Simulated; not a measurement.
Values are calculated unless marked as measured or tabulated.
Ionisation ladder of plutonium, from Pu LXVII to Pu LXXXVIII. Each ion is in the ground configuration listed by NIST, and IE = E(next ion) - E(this ion). Level of theory: Dirac Kohn-Sham, BLYP, spin-unpolarised, spherical densities, finite nucleus; open shells fill j = l - 1/2 first; Fermi nuclear charge, rms radius 5.8948 fm (a radial shooting solver on a logarithmic mesh with Libxc functionals).

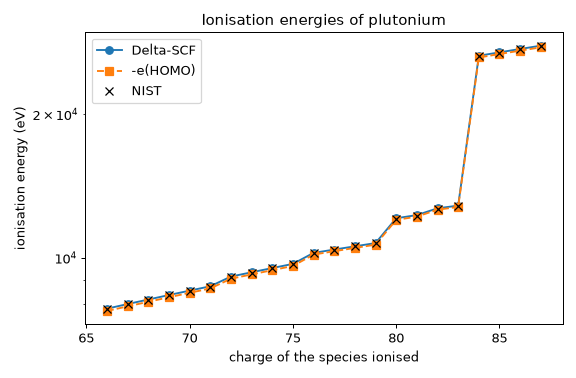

| species | configuration | IE, Delta-SCF (eV) | -e(HOMO) (eV) | HOMO | <r> HOMO (bohr) | IE, NIST (eV) | kind | error (eV) |
|---|---|---|---|---|---|---|---|---|
| Pu LXVII | [Ar] 3d10 | 7828.6 | 7741.2 | 3d5/2 | 0.132 | 7830 | theory | -1.4 |
| Pu LXVIII | [Ar] 3d9 | 8004.4 | 7916.3 | 3d5/2 | 0.131 | 7990 | theory | +14.4 |
| Pu LXIX | [Ar] 3d8 | 8181.6 | 8092.8 | 3d5/2 | 0.130 | 8170 | theory | +11.6 |
| Pu LXX | [Ar] 3d7 | 8360.3 | 8270.7 | 3d5/2 | 0.130 | 8360 | theory | +0.3 |
| Pu LXXI | [Ar] 3d6 | 8540.3 | 8450.1 | 3d5/2 | 0.129 | 8540 | theory | +0.3 |
| Pu LXXII | [Ar] 3d5 | 8721.7 | 8630.8 | 3d5/2 | 0.128 | 8710 | theory | +11.7 |
| Pu LXXIII | [Ar] 3d4 | 9140.6 | 9045.7 | 3d3/2 | 0.123 | 9130 | theory | +10.6 |
| Pu LXXIV | [Ar] 3d3 | 9331.5 | 9235.9 | 3d3/2 | 0.122 | 9310 | theory | +21.5 |
| Pu LXXV | [Ar] 3d2 | 9523.8 | 9427.4 | 3d3/2 | 0.121 | 9520 | theory | +3.8 |
| Pu LXXVI | [Ar] 3d1 | 9717.3 | 9620.3 | 3d3/2 | 0.121 | 9700 | theory | +17.3 |
| Pu LXXVII | [Ar] | 10247.9 | 10165.4 | 3p3/2 | 0.141 | 10230 | theory | +17.9 |
| Pu LXXVIII | [Ne] 3s2 3p5 | 10413.3 | 10330.5 | 3p3/2 | 0.141 | 10390 | theory | +23.3 |
| Pu LXXIX | [Ne] 3s2 3p4 | 10579.0 | 10496.1 | 3p3/2 | 0.140 | 10570 | theory | +9.0 |
| Pu LXXX | [Ne] 3s2 3p3 | 10744.9 | 10661.9 | 3p3/2 | 0.139 | 10730 | theory | +14.9 |
| Pu LXXXI | [Ne] 3s2 3p2 | 12113.2 | 12019.4 | 3p1/2 | 0.124 | 12060 | theory | +53.2 |
| Pu LXXXII | [Ne] 3s2 3p1 | 12300.4 | 12206.9 | 3p1/2 | 0.123 | 12260 | theory | +40.4 |
| Pu LXXXIII | [Ne] 3s2 | 12709.2 | 12624.3 | 3s1/2 | 0.132 | 12660 | theory | +49.2 |
| Pu LXXXIV | [Ne] 3s1 | 12876.1 | 12793.5 | 3s1/2 | 0.132 | 12840 | theory | +36.1 |
| Pu LXXXV | [Ne] | 26550 | 26330 | 2p3/2 | 0.0535 | 26480 | theory | +70.2 |
| Pu LXXXVI | [He] 2s2 2p5 | 26991 | 26770 | 2p3/2 | 0.0533 | 26920 | theory | +71.0 |
| Pu LXXXVII | [He] 2s2 2p4 | 27433 | 27212 | 2p3/2 | 0.0530 | 27400 | theory | +33.1 |
| Pu LXXXVIII | [He] 2s2 2p3 | 27876 | 27654 | 2p3/2 | 0.0528 | 27840 | theory | +36.0 |

Reference values: NIST Atomic Spectra Database (exp. = measured, semi-emp. = semi-empirical, theory = theoretical value adopted there). The ionisation energy per charge of the ion left behind rises most, in proportion, at Pu LXXXV ([Ne]), from 153.29 to 312.35 eV. Spin polarisation and multiplet splitting are left out, so open shells lie too high by an amount that depends on their filling.

Beside tabulated values, note that spin-unpolarised runs miss the spin-polarisation part of the exchange energy of open shells.

Run times: 23 timed runs behind this took 0.03 to 0.08 s of wall time each (median 0.06 s), on one thread (processor not recorded).
